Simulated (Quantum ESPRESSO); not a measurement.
# Simulated emission lines of 1H-MoSe₂ monolayer

1H-MoSe₂ monolayer; a = 3.236 Å in the plane. Calculated in Quantum ESPRESSO with the PBEsol functional (a plane-wave cutoff of 544 eV and 12 × 12 × 1 k-points). Each emission line was made from the density of states around the emitting atom, broadened by 0.3 eV (Gaussian, full width) and by the core hole's lifetime, without transition matrix elements; energies count from the valence-band top, not from the core level.

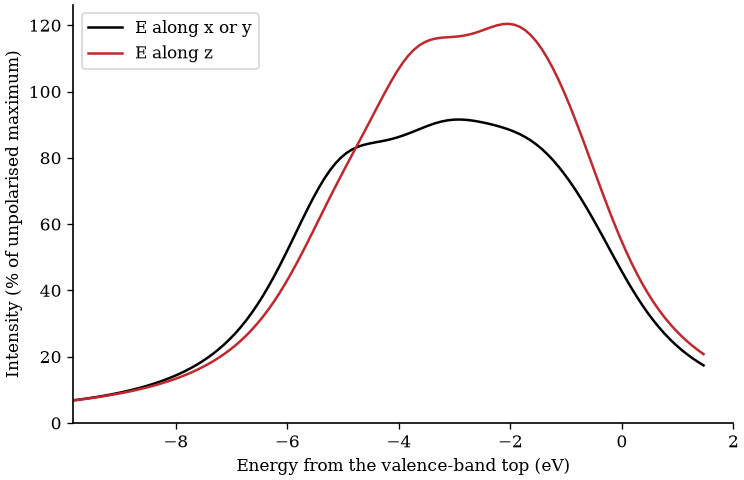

Peaks of over 60 % of a curve's maximum lie at −2.9 eV with E along x or y; −2.0 eV with E along z. The Se K-beta valence line shows p states of Se, and light polarised along an axis picks the p orbitals that point along it. The difference between the curves is the anisotropy of these orbitals in the crystal.

Wall times in the study that this comes from, which may hold more runs than are used here (PBEsol, MoSe2, 3 atoms, k-mesh 12×12×1, cutoff 544.2 eV), all on 4 MPI ranks of Intel Xeon at 2.70GHz, shared host:

| program | run | wall time |
| --- | --- | --- |
| Quantum ESPRESSO's pw.x | SCF | 33 s |
| Quantum ESPRESSO's projwfc.x | projections | 2.2 s |

Each time is that of one step. Some steps read the files of earlier runs, which need not all be listed here.

[This study's Quantum ESPRESSO runs used version 7.5.]
